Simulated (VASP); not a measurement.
# Which magnetic order does YCo4B take?

Wanted: the lowest of several collinear orders of YCo4B. The start is a cell from a database of measured crystal structures.

Program: VASP 6.6.1. Level of theory: PBE, spin-polarised, from parallel moments; plane waves and PAW (Y_sv, Co, B), in the first sound run; inputs show where later runs differ. Results are calculated unless marked as measured.

**1. Starting point**

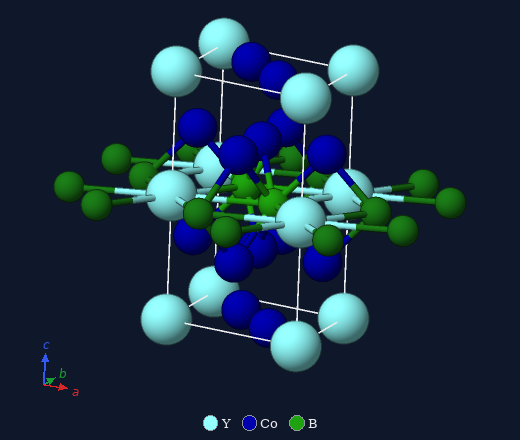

Start, viewed slightly off an axis; yttrium light teal, cobalt blue, boron green. Some periodic images of atoms are drawn too.

As a file:

```cif
data_structure
_symmetry_space_group_name_H-M 'P 1'
_symmetry_Int_Tables_number 1
_cell_length_a 5.0200
_cell_length_b 5.0200
_cell_length_c 6.8930
_cell_angle_alpha 90.000
_cell_angle_beta 90.000
_cell_angle_gamma 120.000
_cell_volume 150.43
loop_
_atom_site_label
_atom_site_type_symbol
_atom_site_fract_x
_atom_site_fract_y
_atom_site_fract_z
_atom_site_occupancy
Y1 Y 0.00000 0.00000 0.50000 1
Y2 Y 0.00000 0.00000 0.00000 1
Co3 Co 0.33333 0.66667 0.00000 1
Co4 Co 0.66667 0.33333 0.00000 1
Co5 Co 0.50000 0.00000 0.28300 1
Co6 Co 0.50000 0.50000 0.28300 1
Co7 Co 0.00000 0.50000 0.28300 1
Co8 Co 0.00000 0.50000 0.71700 1
Co9 Co 0.50000 0.50000 0.71700 1
Co10 Co 0.50000 0.00000 0.71700 1
B11 B 0.33333 0.66667 0.50000 1
B12 B 0.66667 0.33333 0.50000 1
```

**2. Magnetic order, start order ferro**

Each run starts from other signs of the moments at the same geometry and cutoff; gentle mixing helps it keep them. Any wave vector in a name is a fraction of the reciprocal vectors of the first cell as typed.

The input, INCAR:

```
SYSTEM = YCo4B
PREC = Normal
ENCUT = 390
EDIFF = 1E-06
NELM = 150
ISMEAR = -1
SIGMA = 0.05
LREAL = .FALSE.
ALGO = Normal
GGA = PE
NBANDS = 76
ISPIN = 2
MAGMOM = 0 0 2 2 2 2 2 2 2 2 0 0
LASPH = .TRUE.
LMAXMIX = 4
LORBIT = 11
LWAVE = .FALSE.
LCHARG = .TRUE.
KPAR = 4
AMIX = 0.2
BMIX = 1E-04
AMIX_MAG = 0.8
BMIX_MAG = 1E-04
```

The input, POSCAR:

```
YCo4B
1.0
    5.0200000000      0.0000000000      0.0000000000
   -2.5100000000      4.3474475270      0.0000000000
    0.0000000000      0.0000000000      6.8930000000
Y Co B
2 8 2
Direct
    0.0000000000      0.0000000000      0.5000000000
    0.0000000000      0.0000000000      0.0000000000
    0.3333333333      0.6666666667      0.0000000000
    0.6666666667      0.3333333333      0.0000000000
    0.5000000000      0.0000000000      0.2830000000
    0.5000000000      0.5000000000      0.2830000000
    0.0000000000      0.5000000000      0.2830000000
    0.0000000000      0.5000000000      0.7170000000
    0.5000000000      0.5000000000      0.7170000000
    0.5000000000      0.0000000000      0.7170000000
    0.3333333333      0.6666666667      0.5000000000
    0.6666666667      0.3333333333      0.5000000000
```

The input, KPOINTS:

```
Automatic mesh
0
Gamma
10 10 8
0 0 0
```

Potentials, in the order of the species: Y_sv, Co and B (PBE family, release 64).

On the command line:

```sh
mpirun -np 4 vasp_std
```

Output:

```text
[banner, memory and clock lines left out]
running    4 mpi-ranks, on    1 nodes
 distrk:  each k-point on    1 cores,    4 groups
 distr:  one band on    1 cores,    1 groups

 POSCAR found type information on POSCAR Y CoB
 POSCAR found :  3 types and      12 ions
 LDA part: xc-table for (Slater+PW92), standard interpolation
 POSCAR, INCAR and KPOINTS ok, starting setup
 FFT: planning ... GRIDC
 FFT: planning ... GRID_SOFT
 FFT: planning ... GRID
 WAVECAR not read
 entering main loop
       N       E                     dE             d eps       ncg     rms          rms(c)
DAV:   1     0.752948199409E+03    0.75295E+03   -0.34571E+04 21280   0.130E+03
DAV:   2    -0.156962449854E+02   -0.76864E+03   -0.71964E+03 21280   0.348E+02
DAV:   3    -0.956669846107E+02   -0.79971E+02   -0.70734E+02 23888   0.126E+02
DAV:   4    -0.101599664967E+03   -0.59327E+01   -0.58364E+01 34208   0.285E+01
DAV:   5    -0.101773638202E+03   -0.17397E+00   -0.17336E+00 30800   0.422E+00    0.738E+01
DAV:   6    -0.931994175163E+02    0.85742E+01   -0.57612E+01 27724   0.764E+01    0.385E+01
DAV:   7    -0.110655338545E+03   -0.17456E+02   -0.40432E+01 27584   0.112E+02    0.732E+01
DAV:   8    -0.871537547055E+02    0.23502E+02   -0.44119E+01 30084   0.457E+01    0.324E+01
DAV:   9    -0.858675959446E+02    0.12862E+01   -0.58625E+00 32192   0.241E+01    0.244E+01
DAV:  10    -0.857258088233E+02    0.14179E+00   -0.21849E+00 27432   0.108E+01    0.136E+01
DAV:  11    -0.857295950746E+02   -0.37863E-02   -0.39246E-01 27616   0.483E+00    0.588E+00
DAV:  12    -0.858416210488E+02   -0.11203E+00   -0.35016E-01 30356   0.478E+00    0.497E+00
DAV:  13    -0.858444293563E+02   -0.28083E-02   -0.56382E-02 26788   0.116E+00    0.495E+00
DAV:  14    -0.857832286550E+02    0.61201E-01   -0.31246E-02 28460   0.191E+00    0.488E+00
DAV:  15    -0.859130109621E+02   -0.12978E+00   -0.12062E-01 28660   0.387E+00    0.423E+00
DAV:  16    -0.860295435322E+02   -0.11653E+00   -0.13841E-01 28624   0.270E+00    0.664E+00
DAV:  17    -0.861285212657E+02   -0.98978E-01   -0.86874E-02 32572   0.234E+00    0.811E+00
DAV:  18    -0.862056674991E+02   -0.77146E-01   -0.84572E-02 28244   0.357E+00    0.908E+00
DAV:  19    -0.862153419314E+02   -0.96744E-02   -0.42715E-02 29572   0.145E+00    0.943E+00
DAV:  20    -0.862061789218E+02    0.91630E-02   -0.14645E-02 26712   0.100E+00    0.840E+00
DAV:  21    -0.862029223353E+02    0.32566E-02   -0.58022E-03 32404   0.886E-01    0.781E+00
DAV:  22    -0.862005483766E+02    0.23740E-02   -0.18050E-03 27288   0.194E-01    0.746E+00
DAV:  23    -0.861931079915E+02    0.74404E-02   -0.37585E-03 35696   0.507E-01    0.662E+00
DAV:  24    -0.861862075252E+02    0.69005E-02   -0.63453E-03 28936   0.450E-01    0.542E+00
DAV:  25    -0.861799889280E+02    0.62186E-02   -0.58161E-03 31200   0.318E-01    0.407E+00
DAV:  26    -0.861770986803E+02    0.28902E-02   -0.27863E-03 29820   0.227E-01    0.312E+00
DAV:  27    -0.861742258748E+02    0.28728E-02   -0.45003E-03 29580   0.310E-01    0.185E+00
DAV:  28    -0.861735153057E+02    0.71057E-03   -0.27899E-03 31840   0.273E-01    0.910E-01
DAV:  29    -0.861732894299E+02    0.22588E-03   -0.65577E-04 32524   0.130E-01    0.506E-01
DAV:  30    -0.861732894225E+02    0.74360E-08   -0.14290E-04 29528   0.699E-02    0.337E-01
DAV:  31    -0.861732885447E+02    0.87776E-06   -0.70417E-05 32788   0.491E-02    0.206E-01
DAV:  32    -0.861732636310E+02    0.24914E-04   -0.10685E-04 31156   0.633E-02    0.302E-02
DAV:  33    -0.861732646583E+02   -0.10274E-05   -0.18478E-05 31616   0.278E-02    0.220E-02
DAV:  34    -0.861732659107E+02   -0.12524E-05   -0.18102E-06 16024   0.102E-02    0.197E-02
DAV:  35    -0.861732663796E+02   -0.46889E-06   -0.75496E-07 12236   0.663E-03
   1 F= -.86173266E+02 E0= -.86108088E+02  d E =-.130356E+00  mag=     7.3728
```

Wall time 7.1 min (4 MPI ranks of Intel Xeon Platinum 8488C (Sapphire Rapids), shared host); peak memory 2.9 GiB.

The logs omit lines about the potential files and the build; timing stands in the text.

Parts of OUTCAR (step 2):

```text
ion  position               nearest neighbor table
   1  0.000  0.000  0.500-  11 2.90  12 2.90  12 2.90  11 2.90  12 2.90  11 2.90   5 2.92   5 2.92
                            10 2.92  10 2.92   7 2.92   8 2.92   9 2.92   6 2.92   7 2.92   8 2.92
   2  0.000  0.000  0.000-   3 2.90   4 2.90   4 2.90   3 2.90   4 2.90   3 2.90   5 3.18  10 3.18
                             5 3.18  10 3.18   7 3.18   7 3.18   8 3.18   8 3.18   9 3.18   6 3.18
   3  0.333  0.667  0.000-   7 2.43   8 2.43   5 2.43  10 2.43   9 2.43   6 2.43   4 2.90   2 2.90
                             4 2.90   2 2.90   2 2.90   4 2.90
   4  0.667  0.333  0.000-   7 2.43   8 2.43   5 2.43  10 2.43   9 2.43   6 2.43   3 2.90   2 2.90
                             3 2.90   2 2.90   2 2.90   3 2.90
   5  0.500  0.000  0.283-  11 2.08  12 2.08   3 2.43   4 2.43   6 2.51   7 2.51   6 2.51   7 2.51
                             1 2.92   1 2.92  10 2.99   2 3.18   2 3.18
   6  0.500  0.500  0.283-  11 2.08  12 2.08   3 2.43   4 2.43   7 2.51   7 2.51   5 2.51   5 2.51
                             1 2.92   1 2.92   9 2.99   2 3.18   2 3.18
   7  0.000  0.500  0.283-  11 2.08  12 2.08   3 2.43   4 2.43   6 2.51   6 2.51   5 2.51   5 2.51
                             1 2.92   1 2.92   8 2.99   2 3.18   2 3.18
   8  0.000  0.500  0.717-  11 2.08  12 2.08   3 2.43   4 2.43   9 2.51   9 2.51  10 2.51  10 2.51
                             1 2.92   1 2.92   7 2.99   2 3.18   2 3.18
   9  0.500  0.500  0.717-  11 2.08  12 2.08   3 2.43   4 2.43   8 2.51   8 2.51  10 2.51  10 2.51
                             1 2.92   1 2.92   6 2.99   2 3.18   2 3.18
  10  0.500  0.000  0.717-  11 2.08  12 2.08   3 2.43   4 2.43   8 2.51   9 2.51   9 2.51   8 2.51
                             1 2.92   1 2.92   5 2.99   2 3.18   2 3.18
  11  0.333  0.667  0.500-   7 2.08   8 2.08   5 2.08  10 2.08   9 2.08   6 2.08   1 2.90   1 2.90
                             1 2.90
  12  0.667  0.333  0.500-   7 2.08   8 2.08   5 2.08  10 2.08   9 2.08   6 2.08   1 2.90   1 2.90
                             1 2.90

  LATTYP: Found a hexagonal cell.
 ALAT       =     5.0200000000
 C/A-ratio  =     1.3731075697

 Subroutine GETGRP returns: Found 24 space group operations
 (whereof 24 operations were pure point group operations)

The static configuration has the point symmetry D_6h.

 Found     70 irreducible k-points:

   k-points           NKPTS =     70   k-points in BZ     NKDIM =     70   number of bands    NBANDS=     76

   dimension x,y,z NGX =    24 NGY =   24 NGZ =   36
   dimension x,y,z NGXF=    48 NGYF=   48 NGZF=   72

   ENCUT  =  390.0 eV  28.66 Ry    5.35 a.u.   8.08  8.08 11.10*2*pi/ulx,y,z

   NELECT =     100.0000    total number of electrons

 k-points in reciprocal lattice and weights: Automatic mesh
   0.00000000  0.00000000  0.00000000       0.001
   0.10000000 -0.00000000  0.00000000       0.007
   0.20000000 -0.00000000  0.00000000       0.007
   0.30000000 -0.00000000  0.00000000       0.007
   0.40000000 -0.00000000  0.00000000       0.007
   0.50000000 -0.00000000  0.00000000       0.004
   0.10000000  0.10000000  0.00000000       0.007
   0.20000000  0.10000000  0.00000000       0.015
   0.30000000  0.10000000  0.00000000       0.015
[...]
0.40000000  0.20000000  0.50000000       0.007
   0.30000000  0.30000000  0.50000000       0.007

 average (electrostatic) potential at core
       1 -31.9262       2 -32.1998       3 -80.8176       4 -80.8176       5 -80.5007
       6 -80.5007       7 -80.5007       8 -80.5007       9 -80.5007      10 -80.5007
      11 -24.6281      12 -24.6281

 E-fermi :   7.8323

 spin component 1
 k-point     1 :       0.0000    0.0000    0.0000
  band No.  band energies     occupation
    ...
     49       7.3393      0.99995
     50       7.3393      0.99995
     51       7.3455      0.99994
     52       7.3932      0.99985
     53       7.3932      0.99985
     54       7.8405      0.45936
     55       7.8467      0.42881
     56       8.2227      0.00041
     57       8.2227      0.00041
     58       8.9185      0.00000
    ...

 k-point     2 :       0.1000   -0.0000    0.0000
  band No.  band energies     occupation
    ...
     51       7.4122      0.99978
     52       7.5196      0.99808
     53       7.5400      0.99712
     54       7.6648      0.96615
     55       7.7114      0.91822
     56       8.3562      0.00003
     57       8.4416      0.00001
     58       8.5864      0.00000
     59       8.8771      0.00000
     60       9.3191      0.00000
    ...

 k-point     3 :       0.2000   -0.0000    0.0000
  band No.  band energies     occupation
    ...
     50       7.2944      0.99998
     51       7.3738      0.99990
     52       7.4274      0.99970
     53       7.5801      0.99360
     54       7.6104      0.98833
     55       7.9174      0.15419
     56       8.0857      0.00626
     57       8.7861      0.00000
     58       8.7906      0.00000
     59       8.8975      0.00000
    ...

 k-point     4 :       0.3000   -0.0000    0.0000
  band No.  band energies     occupation
    ...
     51       7.3447      0.99994
     52       7.3739      0.99990
     53       7.5321      0.99754
     54       7.6009      0.99033
     55       7.7124      0.91674
     56       8.2935      0.00010
     57       9.0260      0.00000
     58       9.1006      0.00000
     59       9.3892      0.00000
     60       9.5347      0.00000
    ...

 k-point     5 :       0.4000   -0.0000    0.0000
  band No.  band energies     occupation
    ...
     51       7.2967      0.99998
     52       7.3266      0.99996
     53       7.4223      0.99973
     54       7.5213      0.99801
     55       7.6284      0.98334
     56       8.5204      0.00000
     57       9.3019      0.00000
     58       9.3073      0.00000
     59       9.4839      0.00000
     60       9.9048      0.00000
    ...

 k-point     6 :       0.5000   -0.0000    0.0000
  band No.  band energies     occupation
    ...
     51       7.2563      0.99999
     52       7.3215      0.99996
     53       7.3508      0.99993
     54       7.5197      0.99808
     55       7.5972      0.99101
     56       8.5816      0.00000
     57       9.3793      0.00000
     58       9.4596      0.00000
     59       9.4939      0.00000
     60       9.9260      0.00000
    ...

  Total       -3.0607427     -3.0607427     -3.9271735      0.0000000     -0.0000000      0.0000000
  in kB      -32.5980075    -32.5980075    -41.8258072      0.0000000     -0.0000000      0.0000000
  external PRESSURE =     -35.6739407 kB  Pullay stress =       0.0000000 kB

  energy-cutoff  :      390.00
  volume of cell :      150.43
      direct lattice vectors                 reciprocal lattice vectors
     5.020000000  0.000000000  0.000000000     0.199203187  0.115010014  0.000000000
    -2.510000000  4.347447527  0.000000000     0.000000000  0.230020028  0.000000000
     0.000000000  0.000000000  6.893000000     0.000000000  0.000000000  0.145074713

 POSITION                                       TOTAL-FORCE (eV/Angst)
 -----------------------------------------------------------------------------------
      0.00000      0.00000      3.44650        -0.000000     -0.000000      0.000000
      0.00000      0.00000      0.00000        -0.000000     -0.000000      0.000000
     -0.00000      2.89830      0.00000         0.000000     -0.000000      0.000000
      2.51000      1.44915      0.00000         0.000000     -0.000000      0.000000
      2.51000      0.00000      1.95072        -0.000000      0.000000      0.392181
      1.25500      2.17372      1.95072        -0.000000     -0.000000      0.392181
     -1.25500      2.17372      1.95072        -0.000000      0.000000      0.392181
     -1.25500      2.17372      4.94228         0.000000      0.000000     -0.392181
      1.25500      2.17372      4.94228        -0.000000     -0.000000     -0.392181
      2.51000      0.00000      4.94228         0.000000     -0.000000     -0.392181
     -0.00000      2.89830      3.44650        -0.000000      0.000000      0.000000
      2.51000      1.44915      3.44650         0.000000     -0.000000      0.000000
 -----------------------------------------------------------------------------------
    total drift:                                0.000000      0.000000      0.000000

  FREE ENERGIE OF THE ION-ELECTRON SYSTEM (eV)
  ---------------------------------------------------
  free  energy   TOTEN  =       -86.1732663796 eV

  energy  without entropy=      -86.0429104110  energy(sigma->0) =      -86.10808840

 total charge
# of ion       s       p       d       f       tot
--------------------------------------------------
    1        2.231   6.452   1.084   0.066   9.832
    2        2.226   6.397   1.002   0.046   9.671
    3        0.507   0.454   7.225   0.000   8.186
    4        0.507   0.454   7.225   0.000   8.186
    5        0.497   0.536   7.344   0.000   8.377
    6        0.497   0.536   7.344   0.000   8.377
    7        0.497   0.536   7.344   0.000   8.377
    8        0.497   0.536   7.344   0.000   8.377
    9        0.497   0.536   7.344   0.000   8.377
   10        0.497   0.536   7.344   0.000   8.377
   11        0.720   1.080   0.000   0.000   1.800
   12        0.720   1.080   0.000   0.000   1.800
--------------------------------------------------
tot          9.894  19.131  60.600   0.112  89.737

 magnetization (x)
# of ion       s       p       d       f       tot
--------------------------------------------------
    1       -0.006  -0.056  -0.145  -0.004  -0.211
    2       -0.012  -0.054  -0.140  -0.001  -0.207
    3        0.015  -0.024   1.609   0.000   1.599
    4        0.015  -0.024   1.609   0.000   1.599
    5       -0.003  -0.021   0.850   0.000   0.826
    6       -0.003  -0.021   0.850   0.000   0.826
    7       -0.003  -0.021   0.850   0.000   0.826
    8       -0.003  -0.021   0.850   0.000   0.826
    9       -0.003  -0.021   0.850   0.000   0.826
   10       -0.003  -0.021   0.850   0.000   0.826
   11       -0.009  -0.039   0.000   0.000  -0.048
   12       -0.009  -0.039   0.000   0.000  -0.048
--------------------------------------------------
tot         -0.022  -0.363   8.033  -0.005   7.642

[... 6 further parts left out ...]
```

The magnetic state follows from one typed start and may not be the lowest.

Numbers from this step:

```
electronic cycles                                 : 35
electrons                                         : 100
free energy (TOTEN)                               : -86.1733 eV
energy at zero smearing                           : -86.1081 eV
Fermi energy                                      : 7.832 eV
moment of the cell, from the last line of the log : 7.37 μB
metallic                                          : yes
```

Spin moment in the PAW sphere by atom:

```
atom  spin moment in the PAW sphere (μB)
  Y1                               -0.21
  Y2                               -0.21
 Co3                                1.60
 Co4                                1.60
 Co5                                0.83
 Co6                                0.83
 Co7                                0.83
 Co8                                0.83
 Co9                                0.83
Co10                                0.83
 B11                               -0.05
 B12                               -0.05
```

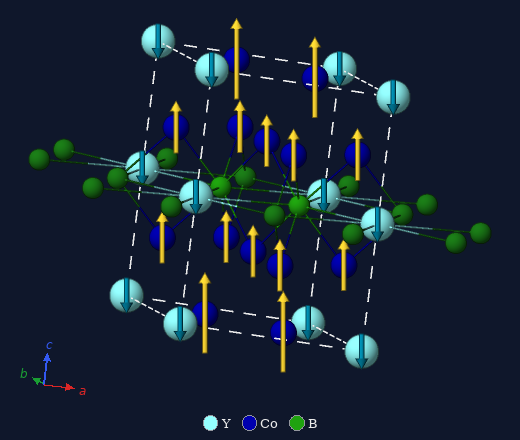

Spin moment in the PAW sphere as arrows, the longest 1.60 μB. Up and down stand for the sign. Arrows give size and sign along the axis of quantisation, drawn up and down the page. Each arrow also spans its atom, so small moments look longer than they are. The two directions have two colours. Some periodic images of atoms are drawn too.

Force by atom:

```
atom  x (eV/Å)  y (eV/Å)  z (eV/Å)   size
  Y1     0.000     0.000     0.000  0.000
  Y2     0.000     0.000     0.000  0.000
 Co3     0.000     0.000     0.000  0.000
 Co4     0.000     0.000     0.000  0.000
 Co5     0.000     0.000     0.392  0.392
 Co6     0.000     0.000     0.392  0.392
 Co7     0.000     0.000     0.392  0.392
 Co8     0.000     0.000    -0.392  0.392
 Co9     0.000     0.000    -0.392  0.392
Co10     0.000     0.000    -0.392  0.392
 B11     0.000     0.000     0.000  0.000
 B12     0.000     0.000     0.000  0.000
```

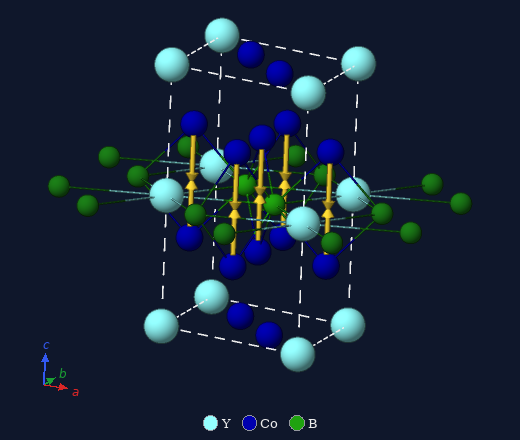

Force as arrows, the longest 0.392 eV/Å. Some periodic images of atoms are drawn too.

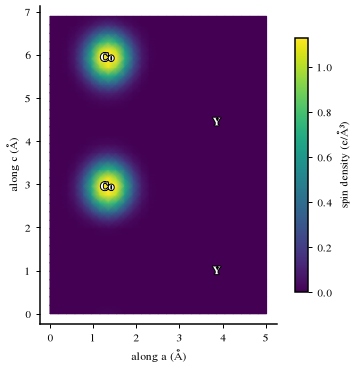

Spin density in the ac plane at fractional y = 0.000, with atoms of Y and Co within 0.2 Å of it. The map starts off the cell's origin, so that atoms lie inside it.

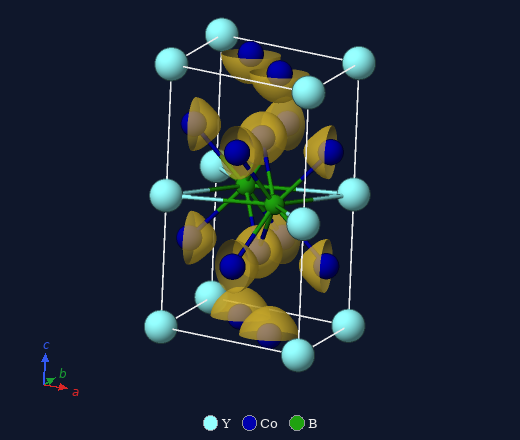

Surface of spin density = 0.23 e/Å³, which holds about 70 % of the integral of its size.

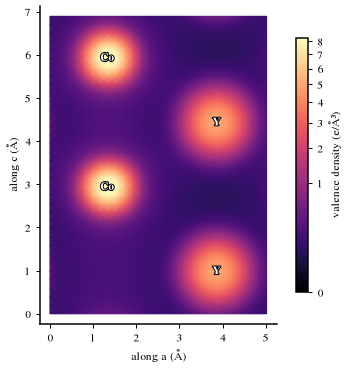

Valence density in the ac plane at fractional y = 0.000, with atoms of Y and Co within 0.2 Å of it. It is the smooth field of the valence electrons, not physical close to the nuclei. The map starts off the cell's origin, so that atoms lie inside it. The colour scale is stretched toward low values.

The largest moment at the end is 1.60 μB, and the moments of the cell sum to 7.37 μB.

[end of part 1 of 3]

[Lines on the potential files, build, host, timing and source positions are cut from VASP's logs without a mark.]

[Logs are printed without paths, hosts, clocks, repeated set-up lines and the standing remarks that a program may print on its own settings, such as how far it seeks lower states.]

[Hosts, paths, dates, database ids (printed as entryN), source tags and the programs' standing remarks are cut or masked in the printed files.]

[Runs that stopped without an error message from VASP are left out.]

[In band tables of VASP the shares of atoms and orbitals are scaled to a sum of 1 inside the atoms' spheres.]
